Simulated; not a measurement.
# BaBr2 (Pnma): Sb_Ba, q = 0, part 2 of 2

Aim: the structure, spin and electronic states of Sb_Ba in BaBr2 (Pnma) with charge 0. The model is a cell of 72 host atoms with 1 Ba taken out and 1 Sb put in.

Plane-wave PAW DFT, PBEsol; relaxation and single points of a defect supercell.

So far: The starting structure; Relaxing the atoms, PBEsol.

### 2. Relaxing the atoms, PBEsol (continued)

Level of this step: plane-wave PAW DFT, PBEsol; relaxation of all atoms of a defect supercell; PAW set soft_1.

The steps of the relaxation:

```tsv
step	energy less that of the first step (eV)	largest force component (eV/Å)
1	0.0000	0.6923
2	-0.6025	0.3822
3	-0.7813	0.1924
4	-0.8313	0.0951
5	-0.8568	0.0455
6	-0.8631	0.0419
7	-0.8684	0.0623
8	-0.8724	0.0193
9	-0.8724	0.0193
```

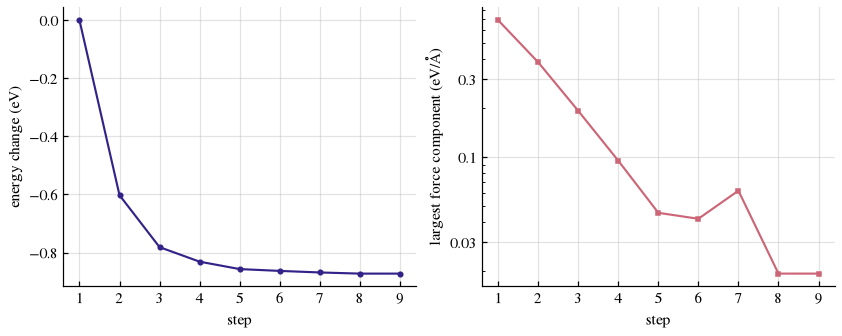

Energy and largest force along the relaxation.

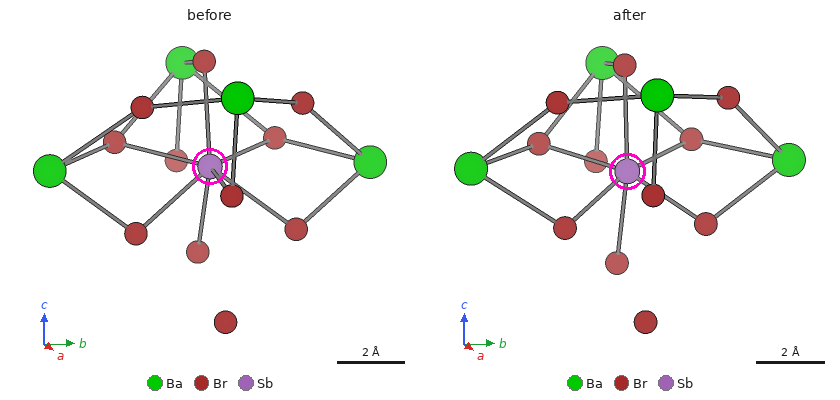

Before and after: the atoms that start within 5 Å of the centre. Sb15, which moves most, is ringed if it is among them. Bonds to atoms that aren't drawn are left out.

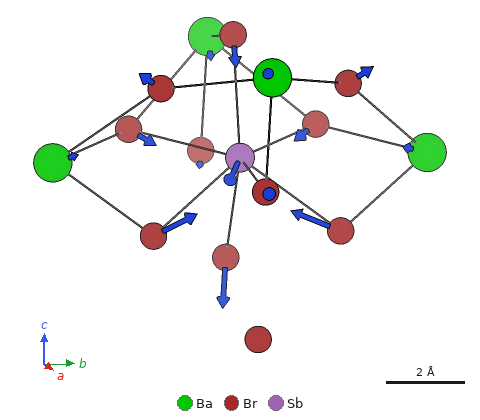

Displacements in the relaxation from the typed sites near the centre, exaggerated, the mean shift taken out; the longest in the cell stands for 0.42 Å. Bonds to atoms that aren't drawn are left out.

The atoms that moved most (Å, from the sites as typed, ahead of the random displacement, the mean shift of all atoms taken out):

```tsv
atom	dx	dy	dz	length
Sb15	-0.352	-0.010	-0.231	0.421
Br19	-0.089	-0.003	-0.359	0.370
Br23	-0.091	-0.322	0.132	0.359
Br11	-0.092	0.317	0.128	0.354
Br22	0.061	0.003	-0.184	0.194
Br8	0.079	0.144	-0.087	0.186
Br20	0.066	-0.136	-0.082	0.172
Br18	0.050	0.132	0.097	0.171
```

The largest force component ends at 0.0193 eV/Å, within the tolerance of 0.02 eV/Å. The energy fell by 0.87 eV, counted from the randomly displaced start.

Neighbours of Sb15 at the end:

```tsv
atom	distance (Å)
Br11	2.839
Br23	2.849
Br8	2.999
Br20	3.030
Br22	3.146
Br19	3.318
Br60	3.747
Br6	4.179
Br18	4.194
```

### 3. Single point

The relaxed structure is kept and the sampling changed to a 2×2×2 shifted mesh. This run also reports how far each state near the gap is spread, and the spin density at the nuclei.

The sampling is now a 2×2×2 shifted mesh.

The input, q0_M1.point/input.yaml:

```yaml
crystal:
  checkpoint: "../q0_M1.relax.run"
  host: checkpoint
basis:
  ecutwfc: 420
  xc_grid: 2
hamiltonian:
  xc: pbesol
  pseudopotentials: { kind: paw, paw: { folder: soft_1 }, xc_functional: pbe }
kpoints:
  mp_grid: { grid: [2, 2, 2], shift: [0.5, 0.5, 0.5] }
magnetization:
  spin_polarized: true
  initial_magnetization: 1
  spin_locking: { lock_magnetization: hard }
scf:
  occupations: { method: fermi_dirac, width: 0.01 }
  max_iter: 60
output:
  forces: true
  eigenvalues: true
  charged_corrections:
    epsilon: [3.83, 3.85, 3.88]
    static_epsilon: [11.3, 10.17, 11.19]
    defect_position: [0.373742, 0.416667, 0.61761]
  eigenstates: { localisation: true }
  populations: true
  efg: {}
  band_densities: [{ bands: [v1, v1] }, { bands: [c1, c1] }]
  write_density: true
  write_potential: true
  volumetric_format: npy
checkpoint:
  read: "../q0_M1.relax.run"
  write: "../q0_M1.point.run"
  compress: false
  write_wavefunctions: false
  write_every: 100000
```

The run is started by

```console
> dft run input.yaml --threads 4 --pin off --max-ram 15073MiB --backend cpu --events-out ev --progress --plain --runs-dir out
```

Numbers of over 12 decimals in the logs are rounded to 6 here.

What it wrote:

```text
[...]
crystal.checkpoint: the structure is that of <dir>, a `relax` run, at its step 9: its result, under pbesol at a charge of 0 e; 72 atoms read, 0 with a starting moment; crystal.structure_sha256 for this input is
Sb, Ba: output.efg is read without spin–orbit coupling, which moves field gradients at and beside such atoms by some per cent and up to a factor of two; PAW files take it under magnetization.noncollinear and magnetization.spin_orbit
[...]
Crystal: 72 atoms, lattice volume = 2357.899 Å³
Basis set: ecut = 420 eV, 46151 PW (Γ), exchange–correlation on 240×200×144 points (8 copies of the dense FFT grid, shifted against one another)
Bands: 363, of which v1, the nominal top of the filled ones, is band 291 counted from 1 (290 counted from 0)
Symmetry: 1 space group operations
[...]
k-points: 4 of 8 (time reversal used)
[...]
Starting moments: Σ|m| = 1 μB on 72 of 72 sites; this step starts from the density that it was given
[...]
SCF iter   3: F=-272758.390001 eV  HF=-272758.390001 eV  |F-HF|=2.56e-9  |Δ(HF+E_count)|=   6.83e-8  Δρ=5.49e-7 (↑5.49e-7 ↓5.04e-7)  dr2=2.81e-8  dr2_m=5.58e-10  M=1.000 μB ∫|m|=1.065 μB  ethr=1.72e-11  ⟨swp⟩=12.8  Hψ=24111  notcnv=0
SCF 1 converged in 3 iterations: F = -272758.390001 eV  dr2 = 2.81e-8
[...]
SCF converged after 3 iterations
Magnetization: 1.0000 μB (291.0000 up, 290.0000 down)
Absolute magnetization: 1.0633 μB (∫|ρ↑−ρ↓|, with the PAW one-centre terms)
[...]
Per-site moments (μB) at R_I (Å): [(0.000997176, 1.301080), (0.00162868, 1.330272), (0.000481814, 1.311970), [... 69 left out ...]
Free energy (F): -272758.390001 eV
[...]
Internal energy: -272758.390001 eV  (E = F + TS)
E sigma→0 (E₀):  -272758.390001 eV
Fermi energy:    6.850762 (↑ 6.996227, ↓ 5.847551) eV
[...]
--- Forces (eV/Å), atoms counted from 1 ---
  atom   1  Ba    -0.00625784    -0.00493387    -0.00833046
  atom   2  Ba     0.00785244    -0.01433907    -0.00254707
  [... 3 atoms left out ...]
  atom   6  Br     0.00489209    -0.00219993     0.00177263
  [... 1 atom left out ...]
  atom   8  Br    -0.00556461     0.00581633     0.00035646
  [... 2 atoms left out ...]
  atom  11  Br    -0.00560830     0.00790025    -0.00356481
  [... 3 atoms left out ...]
  atom  15  Sb     0.00377471    -0.00285330     0.00380600
  [... 2 atoms left out ...]
  atom  18  Br     0.00299865     0.00165136    -0.00087044
  atom  19  Br     0.00346937     0.00060325    -0.00763765
  atom  20  Br    -0.00300203    -0.00742691     0.00371343
  [... 1 atom left out ...]
  atom  22  Br     0.00475273    -0.00031961    -0.00067085
  atom  23  Br    -0.00244456    -0.00593439    -0.00477894
  [... 36 atoms left out ...]
  atom  60  Br     0.00511299    -0.00087524    -0.00291946
  [... 12 atoms left out ...]
  max |Σ_I F_I| component: 2.79e-5 eV/Å
--- PAW observables at the nuclei: V_zz in 10²¹ V/m², potentials from the cell's mean, atoms counted from 1 ---
  [... 10 lines on atoms farther from the defect left out ...]
  atom   6  Br V_zz =    +3.976312   η = 0.8909   by run symmetry: allowed
            electrostatic potential = -4909.017037 V   contact ρ = 300928.420027 e/Å³   contact ρ_s (e/Å³): all electrons +0.087874, valence +0.087494
  [... 2 lines on atoms farther from the defect left out ...]
  atom   8  Br V_zz =   +15.218376   η = 0.3408   by run symmetry: allowed
[...]
atom  11  Br V_zz =   +23.397198   η = 0.2405   by run symmetry: allowed
[...]
atom  15  Sb V_zz =   -69.407270   η = 0.0124   by run symmetry: allowed
[...]
atom  18  Br V_zz =    +3.944295   η = 0.8829   by run symmetry: allowed
[...]
atom  19  Br V_zz =    -4.564492   η = 0.2361   by run symmetry: allowed
[...]
atom  20  Br V_zz =   +14.176992   η = 0.3672   by run symmetry: allowed
[...]
atom  22  Br V_zz =   +11.658650   η = 0.1765   by run symmetry: allowed
[...]
atom  23  Br V_zz =   +22.762058   η = 0.2454   by run symmetry: allowed
[...]
atom  60  Br V_zz =    +5.777987   η = 0.9049   by run symmetry: allowed
[...]
--- Band table (eV; the first three rows and the last of 8) ---
[...]
[... further k-points left out ...]
--- Löwdin populations: 72 sites ---
  site symbol       q [e]    m [muB]
     0     Ba      8.3843     0.0009
     1     Ba      8.3887     0.0004
  [... 3 atoms left out ...]
     5     Br      7.6807     0.0039
  [... 1 atom left out ...]
     7     Br      7.5259     0.0224
  [... 2 atoms left out ...]
    10     Br      7.4558    -0.0028
  [... 3 atoms left out ...]
    14     Sb     14.4239     0.7921
  [... 2 atoms left out ...]
    17     Br      7.6809     0.0036
    18     Br      7.6234     0.0721
    19     Br      7.5363     0.0230
  [... 1 atom left out ...]
    21     Br      7.5724     0.0255
    22     Br      7.4612    -0.0031
  [... 36 atoms left out ...]
    59     Br      7.6741     0.0155
  [... 12 atoms left out ...]
  spilling = 0.010356 (of n_electrons = 581.000000)
--- Band densities, each state counted as filled ---
  window                                       electrons  max residual (eV)  cut levels
  bands: [v1, v1]                    1.000000 + 1.000000             1.1e-4           0
  bands: [c1, c1]                    1.000000 + 1.000000             1.2e-4           0
```

Wall time 8.3 min (4 threads of Arm Neoverse V2, shared host); peak memory 9.8 GiB; 33 min of CPU time.

Reading the cycles: dr2 is the Hartree energy of the density residual (eV), the measure of convergence; HF is the Harris–Foulkes estimate of the energy, which meets the free energy F at convergence.

Under PBEsol at a 2×2×2 shifted mesh the largest force component on this structure is 0.02 eV/Å.

From eigenstates.tsv, first k-point; energies on the run's zero. The participation number counts the atoms that a state is spread over, of 72; bands count from 0.

```tsv
spin	band	energy (eV)	occupation	participation	largest share on	share
down	284	4.267	1.00	34.7	Br44	0.07
down	285	4.290	1.00	38.6	Br56	0.06
down	286	4.301	1.00	39.0	Br60	0.05
down	287	4.321	1.00	29.2	Br60	0.10
down	288	4.341	1.00	34.2	Br57	0.07
down	289	4.454	1.00	6.8	Br60	0.35
down	290	7.238	0.00	2.6	Sb15	0.61
down	291	7.729	0.00	3.7	Sb15	0.49
down	292	7.854	0.00	3.7	Sb15	0.49
down	293	8.803	0.00	56.3	Ba28	0.03
down	294	9.072	0.00	56.1	Ba64	0.03
up	285	4.283	1.00	38.6	Br22	0.06
up	286	4.295	1.00	38.8	Br60	0.06
up	287	4.310	1.00	28.8	Br6	0.10
up	288	4.336	1.00	32.1	Br57	0.08
up	289	4.435	1.00	7.1	Br60	0.34
up	290	6.463	1.00	2.8	Sb15	0.58
up	291	7.530	0.00	3.7	Sb15	0.50
up	292	7.635	0.00	3.6	Sb15	0.50
up	293	8.800	0.00	56.5	Ba28	0.03
up	294	9.069	0.00	56.2	Ba64	0.03
up	295	9.160	0.00	52.2	Ba28	0.04
```

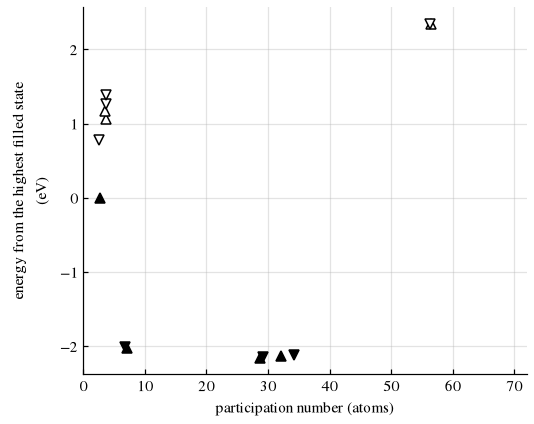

States next to the filling edge at the first k-point: energy against spread. Filled marks are occupied, open marks empty; triangles up and down are the spins.

Under PBEsol at the first k-point of a 2×2×2 shifted mesh, the highest filled state is spin up, spread over 3 of 72 atoms, and the lowest empty one, 0.77 eV above it, is spin down, spread over 3 of 72 atoms.

Valence electrons by atom (Löwdin), nearest atoms first, with the excess over far atoms of the same element, which can also hold differences between inequivalent host sites (the log counts sites from 0):

```tsv
atom	distance from the centre (Å)	electrons	excess
Sb15	0.42	14.424	-
Br23	2.86	7.461	-0.218
Br11	2.86	7.456	-0.224
Br22	2.98	7.572	-0.107
Br8	3.19	7.526	-0.154
Br20	3.21	7.536	-0.143
Br60	3.42	7.674	-0.005
Br19	3.70	7.623	-0.056
```

The largest moments in the atoms' spheres: Sb15 0.37, Br19 0.07, Br22 0.02, Br20 0.02, Br8 0.02, Br60 0.02 μB.

Isotropic hyperfine couplings from the contact spin densities (Fermi contact term with core polarisation, no dipolar part), the largest:

```tsv
atom	isotope	distance from the centre (Å)	contact spin density (e/Å³)	A (MHz)
Sb15	121Sb	0.42	-1.76	-280.3
Br19	79Br	3.70	1.10	182.9
Br22	79Br	2.98	0.611	101.7
Br20	79Br	3.21	0.556	92.5
Br8	79Br	3.19	0.536	89.3
Br60	79Br	3.42	0.281	46.9
Br6	79Br	3.87	0.0879	14.6
Br18	79Br	3.87	0.0801	13.3
Br21	79Br	5.93	0.0301	5.0
Br9	79Br	5.93	0.0297	4.9
```

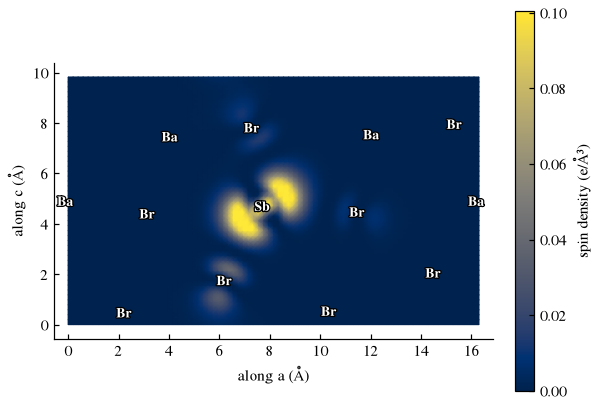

Spin density in the ac plane at fractional y = 0.417, through the centre, with atoms of Ba and Sb and Br within 0.45 Å of it.

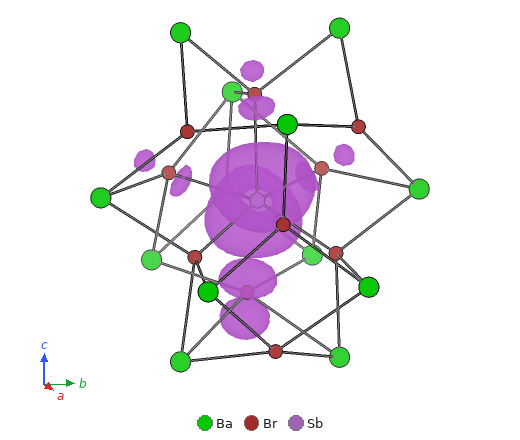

Surface of spin density = 0.0086 e/Å³, which holds about 70 % of the integral of its size. Atoms within 5.5 Å of the centre are drawn.

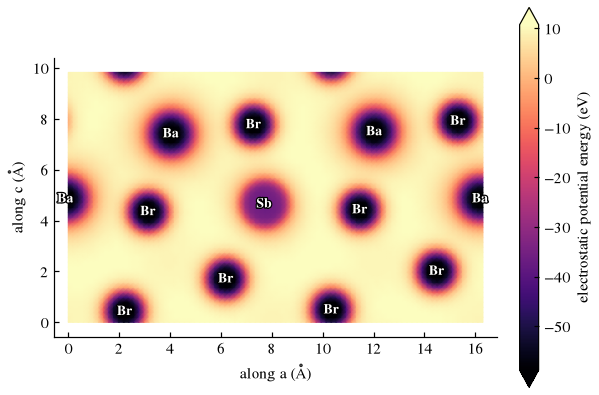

Electrostatic potential energy in the ac plane at fractional y = 0.417, through the centre, with atoms of Ba and Sb and Br within 0.45 Å of it. With pseudopotentials it is smooth inside the atoms' cores, unlike the true potential.

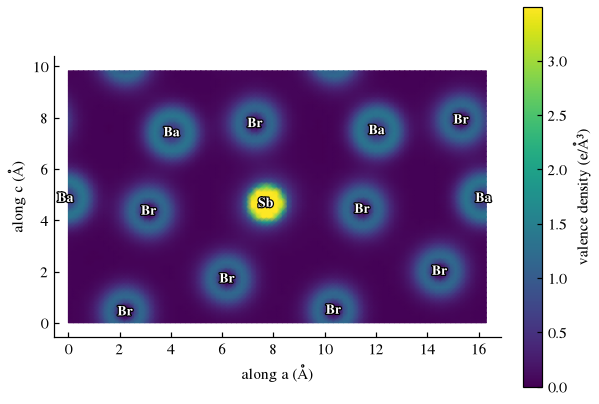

Valence density in the ac plane at fractional y = 0.417, through the centre, with atoms of Ba and Sb and Br within 0.45 Å of it. It is the smooth field of the valence electrons, not physical close to the nuclei.

From the caveats of place-levels on the PBEsol run of this state at a 2×2×2 shifted mesh, each cut to its opening words:

- charge 0 (1 μB): the far atoms show a dipole or second moment of the defect's charge, for which the correction takes or leaves out 0.087 eV: further moments aren't read, and [...]
- charge 0 (1 μB): its displacements don't fall off away from the defect: farther atoms stand 0.058 Å off the host's places
- charge 0 (1 μB): flagged: stability check not made

### 4. Summary of results

* charge: 0
* total moment: 1.00 μB, locked in the input
* energy gained in the first finished relaxation of this state as set up: 0.87 eV, from the randomly displaced start
* largest displacement from the ideal sites: 0.42 Å
* neighbours of Sb15: Br 2.84, Br 2.85, Br 3.00, Br 3.03, Br 3.15, Br 3.32 Å
* move of Sb15 off its site: 0.42 Å
* highest filled state at the first k-point: spin up, spread over 3 of 72 atoms
* lowest empty state at the first k-point: 0.77 eV above it, spin down, spread over 3 of 72 atoms
* largest contact hyperfine coupling: -280 MHz (121Sb, Sb15)

At charge 0 the cell relaxes by 0.87 eV from its start (a figure that depends in part on that start) in its first finished relaxation; after the last one (PBEsol) atoms stand up to 0.42 Å from the ideal sites; at the first k-point the highest filled state is spread over 3 of 72 atoms and the lowest empty one lies 0.77 eV above it. place-levels (PBEsol) holds charge 0 at 1 μB, and puts (+1/0) at 2.29 eV above the valence top, with a gap of 4.12 eV. The energy fell by 0.872 eV from the randomly displaced start; against the sites as typed, Sb15 ends farthest off, by 0.42 Å, once the mean shift is taken out. Keep in mind: PBEsol makes the gap too small and tends to spread out bound carriers; spin–orbit coupling, which can matter with heavy atoms, is left out.

[Logs are printed without paths, hosts, clocks, repeated set-up lines and the standing remarks that a program may print on its own settings, such as how far it seeks lower states.]

[Hosts, paths, dates, database ids (printed as entryN), source tags and the programs' standing remarks are cut or masked in the printed files.]

[A defect's name tells the site on which it was built; relaxed atoms can leave that site.]

[For some hosts the program warned that the k-mesh of the response run may be too coarse for force constants and the static dielectric constant; such warnings are not shown here.]
